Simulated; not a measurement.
# GeH₃ (quartet): inputs that go wrong

2 inputs are run for GeH₃ (quartet) as typed; the log has to tell whether the result can be used and what must change.

The runs use an electronic-structure code, Gaussian basis; the settings change from run to run.

### Step 1. What is computed

The geometry is a PBE0/def2-TZVP stationary point (not a proven minimum) of the parent state, kept for this charge and spin. No spin-orbit coupling is included. The filled d shell of Ge counts as core when cores are frozen.

4 atoms, charge 0, spin multiplicity 4.

Atoms are counted from 1 here; the program's logs count them from 0.

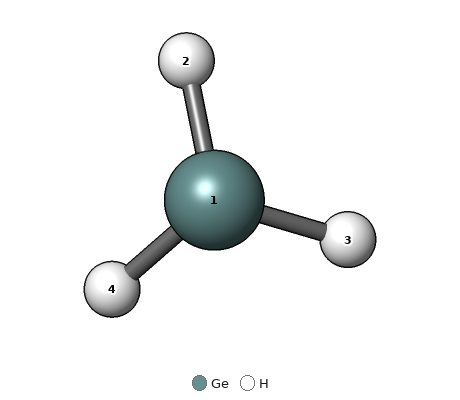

The structure; germanium teal, hydrogen white; atoms are numbered from 1 in the order of the file.

Geometry (Å):

```
Ge    0.0000    0.0000   -0.0187
H     1.4650    0.0169    0.4526
H    -0.7483    1.2611    0.4484
H    -0.7191   -1.2778    0.4488
```

### Step 2. Input 1

Input file in.yaml:

```yaml
crystal:
  periodic: [false, false, false]
  atoms:
    - {symbol: Ge, position_ang: [0.000034, -0.000003, -0.018730]}
    - {symbol: H, position_ang: [1.465006, 0.016889, 0.452573]}
    - {symbol: H, position_ang: [-0.748285, 1.261093, 0.448403]}
    - {symbol: H, position_ang: [-0.719150, -1.277779, 0.448837]}
basis:
  gaussian: {orbitals: "6-31G*"}
magnetization: {spin_polarized: false, initial_magnetization: 3}
correlation: {method: qcisd_t, electrons: valence}
scf: {lower_state_search: full}
output: {forces: true}
```

Started as:

```bash
$ dft run in.yaml --threads 1 --pin off --events-out ev --progress --plain --max-ram 2393MiB
```

Output:

```text
Error: YAML parse error: error: line 11 column 23: unknown variant `qcisd_t`, expected one of mp2, rpa, ccsd, ccsd_t, bccd, bccd_t, ccsdt, ccsdt_q, ccsdt_q_b, ccsdtq, fci, sc_nevpt2, fic_nevpt4_sd, fic_mrcisd_q, fic_mrcisd_q_relaxed
  --> <input>:11:23
   |
 9 |   gaussian: {orbitals: "6-31G*"}
10 | magnetization: {spin_polarized: false, initial_magnetization: 3}
11 | correlation: {method: qcisd_t, electrons: valence}
   |                       ^ unknown variant `qcisd_t`, expected one of mp2, rpa, ccsd, ccsd_t, bccd, bccd_t, ccsdt, ccsdt_q, ccsdt_q_b, ccsdtq, fci, sc_nevpt2, fic_nevpt4_sd, fic_mrcisd_q, fic_mrcisd_q_relaxed
12 | scf: {lower_state_search: full}
13 | output: {forces: true}
   |
```

It took 0.03 s on 1 thread of Intel Xeon Platinum 8488C, shared host.

What is wrong: The run was refused. The method's name isn't one that the program knows. Fix: name one from the list in the message.

### Step 3. Input 2

Input file in.yaml:

```yaml
crystal:
  periodic: [false, false, false]
  atoms:
    - {symbol: Ge, position_ang: [0.000034, -0.000003, -0.018730]}
    - {symbol: H, position_ang: [1.465006, 0.016889, 0.452573]}
    - {symbol: H, position_ang: [-0.748285, 1.261093, 0.448403]}
    - {symbol: H, position_ang: [-0.719150, -1.277779, 0.448837]}
basis:
  gaussian: {orbitals: def2-SVPD}
magnetization: {spin_polarized: false, initial_magnetization: 3}
correlation: {active_space: {ras: {orbitals: [2, 3, 43], electrons: 8, max_holes: 2, max_particles: 2}, fixed_orbitals: true}}
scf: {lower_state_search: light}
```

Launched as before.

Output:

```text
Functional definition: HF
  name "HF"
  cite "Fock, Z. Phys. 61, 126 (1930) doi:10.1007/BF01340294"
  parent pbe
  exchange = exact_x
  correlation = 0
603 factors; integrals over basis functions are off by at most 1.3e-3 eV
mean field evaluation 1: about -56502.9845 eV, gradient 1.2e1 eV
mean field evaluation 2: about -56503.0065 eV, gradient 1.2e1 eV
mean field evaluation 4: about -56504.3835 eV, gradient 2.4e0 eV
mean field evaluation 8: about -56504.7175 eV, gradient 4.8e-1 eV
mean field evaluation 16: about -56504.7370 eV, gradient 2.0e-6 eV
mean field evaluation 32: about -56504.4582 eV, gradient 2.9e-6 eV
mean field evaluation 64: about -56504.5331 eV, gradient 8.8e-1 eV
mean field evaluation 96: about -56501.5057 eV, gradient 1.7e1 eV
mean field evaluation 128: about -56504.4576 eV, gradient 1.3e-1 eV
mean field evaluation 160: about -56504.1878 eV, gradient 2.4e0 eV
mean field evaluation 192: about -56504.7369 eV, gradient 2.5e-2 eV
mean field -56504.73699221 eV, -2076.5107841772 hartree, gradient 3.5e-6 eV, S^2 3.750000; 16 other end points of the search recorded, 0 dependent functions left out
reference -56504.73699221 eV, -2076.5107841772 hartree; 19, 16 occupied and 43, 46 virtual orbitals, 603 factors
Error: 8 electrons in 48 orbitals form no window around the highest filled level of the reference
```

Run time: 4.9 s. Hardware: 1 thread of Intel Xeon Platinum 8488C, shared host.

**Diagnosis.** The run stopped with an error. The electron count of the restricted space is wrong. To mend it, count the correlated electrons again.

### Step 4. How the runs ended

| input | level | ended | cause | time |
| --- | --- | --- | --- | --- |
| 1 | 'qcisd_t'/6-31G* | refused | the method's name isn't one that the program knows | 0.03 s |
| 2 | CISD/def2-SVPD | stopped by an error | the electron count of the restricted space is wrong | 4.9 s |

1 refused, 1 stopped by an error.
